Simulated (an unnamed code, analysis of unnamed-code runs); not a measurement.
# CsCaF3 (Pm-3m), Na_i hop between interstitial places: barriers by charge state

Aim: compare the barrier of one jump in CsCaF3 (Pm-3m) across charge states. The case: Na_i hop between interstitial places, in a cell of 40 host atoms with 1 Na put in.

Main program and level: analysis of the unnamed code runs 0.2.0; migration barriers of one hop by charge state from climbing-image bands, PBEsol; no image-charge correction, which largely cancels along a path.

## (1) The starting structure

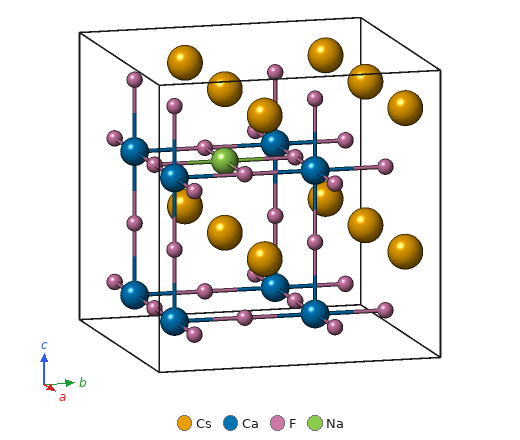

The starting structure, seen slightly off an axis (caesium orange, calcium blue, fluorine pink, sodium green). Some periodic images of atoms are drawn too.

The cell holds 41 atoms: 8 Cs, 8 Ca, 24 F and 1 Na. Its edges and angles: a = 8.987 Å, b = 8.987 Å, c = 8.987 Å, α = 90.0°, β = 90.0°, γ = 90.0°. It derives from CsCaF3 (space group Pm-3m). Nearest the centre at fractional (1.000, 0.125, 0.125): Cs1 at 1.59 Å, F3 at 1.59 Å, Na41 at 1.59 Å, Ca2 at 2.75 Å, F5 at 2.75 Å, F4 at 2.75 Å, Ca22 at 2.75 Å, F25 at 2.75 Å.

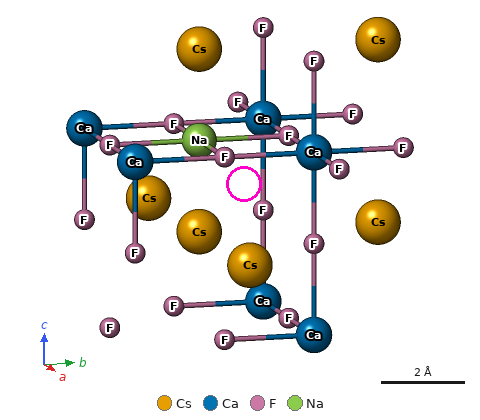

The atoms within 5 Å of the centre. A ring marks the middle of the ideal hop wherever no atom is near it.

As a file:

```xyz
41
Lattice="8.9875 0.0000 0.0000 0.0000 8.9875 0.0000 0.0000 0.0000 8.9875" Properties=species:S:1:pos:R:3 pbc="T T T"
Cs    0.0000    0.0000    0.0000
Ca    2.2469    2.2469    2.2469
F     0.0000    2.2469    2.2469
F     2.2469    0.0000    2.2469
F     2.2469    2.2469    0.0000
Cs    0.0000    0.0000    4.4937
Ca    2.2469    2.2469    6.7406
F     0.0000    2.2469    6.7406
F     2.2469    0.0000    6.7406
F     2.2469    2.2469    4.4937
Cs    0.0000    4.4937    0.0000
Ca    2.2469    6.7406    2.2469
F     0.0000    6.7406    2.2469
F     2.2469    4.4937    2.2469
F     2.2469    6.7406    0.0000
Cs    0.0000    4.4937    4.4937
Ca    2.2469    6.7406    6.7406
F     0.0000    6.7406    6.7406
F     2.2469    4.4937    6.7406
F     2.2469    6.7406    4.4937
Cs    4.4937    0.0000    0.0000
Ca    6.7406    2.2469    2.2469
F     4.4937    2.2469    2.2469
F     6.7406    0.0000    2.2469
F     6.7406    2.2469    0.0000
Cs    4.4937    0.0000    4.4937
Ca    6.7406    2.2469    6.7406
F     4.4937    2.2469    6.7406
F     6.7406    0.0000    6.7406
F     6.7406    2.2469    4.4937
Cs    4.4937    4.4937    0.0000
Ca    6.7406    6.7406    2.2469
F     4.4937    6.7406    2.2469
F     6.7406    4.4937    2.2469
F     6.7406    6.7406    0.0000
Cs    4.4937    4.4937    4.4937
Ca    6.7406    6.7406    6.7406
F     4.4937    6.7406    6.7406
F     6.7406    4.4937    6.7406
F     6.7406    6.7406    4.4937
Na    0.0000    0.0000    2.2469
```

The cell's shortest repeat is 9.0 Å.

## (2) The bands

Climbing-image bands with the unnamed code at the zone centre alone, on 4 threads of Arm Neoverse V1, shared host:

| charge | moment (μB) | images | iterations | energies along the band (eV) | time |
| --- | --- | --- | --- | --- | --- |
| +1 | 0 | 5 | 9 | 0.00, 0.08, 0.37, 0.48, 0.37, 0.08, 0.00 | 4 min |
| 0 | 1 | 5 | 9 | 0.00, 0.07, 0.34, 0.45, 0.34, 0.07, 0.00 | 9.5 min |

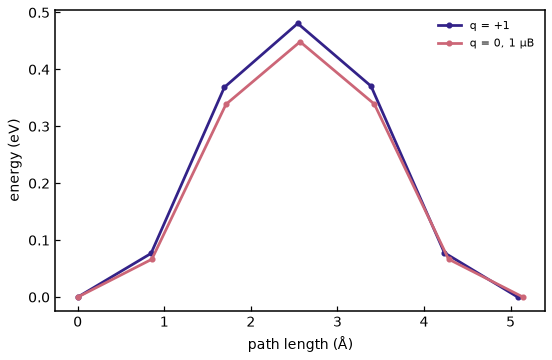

Energy along the path, by charge.

## (3) Barriers and rates

Arrhenius rates with an assumed prefactor of 1e13 per second. Hop rate against temperature:

| temperature (K) | charge +1 (1/s) | charge +0, moment 1 (1/s) |
| --- | --- | --- |
| 200 | 7.66 | 49.6 |
| 300 | 83737 | 2.9e5 |
| 400 | 8.8e6 | 2.2e7 |
| 600 | 9.2e8 | 1.7e9 |
| 800 | 9.4e9 | 1.5e10 |
| 1000 | 3.8e10 | 5.5e10 |

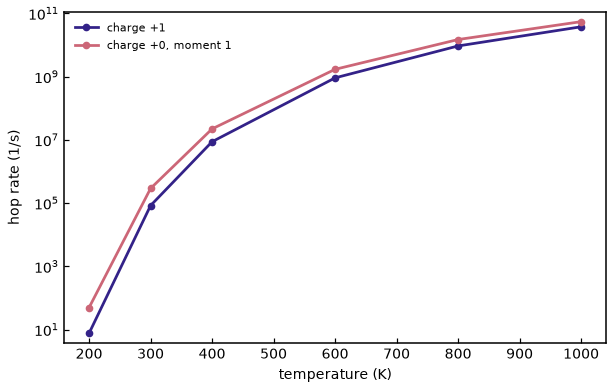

Hop rate, plotted against temperature.

## (4) What came out

| Property | Result |
| --- | --- |
| barrier at charge plus 1 | 0.48 eV |
| barrier at charge 0, 1 μB | 0.45 eV |

In words: The barrier is lowest at charge 0 (0.45 eV) and highest at +1 (0.48 eV). No image-charge correction is applied. The order of the top as a saddle was not checked for all atoms, so a bent path could be lower. Keep in mind: sampling at the zone centre alone can move energies of charged and open-shell states by tenths of an eV or more in cells of this size; periodic copies of the defect are only 9.0 Å apart; spin–orbit coupling, which can matter with heavy atoms, is left out.

[Logs are printed without paths, hosts, clocks, repeated set-up lines and the standing remarks that a program may print on its own settings, such as how far it seeks lower states.]

[Hosts, paths, dates, database ids (printed as entryN), source tags and the programs' standing remarks are cut or masked in the printed files.]
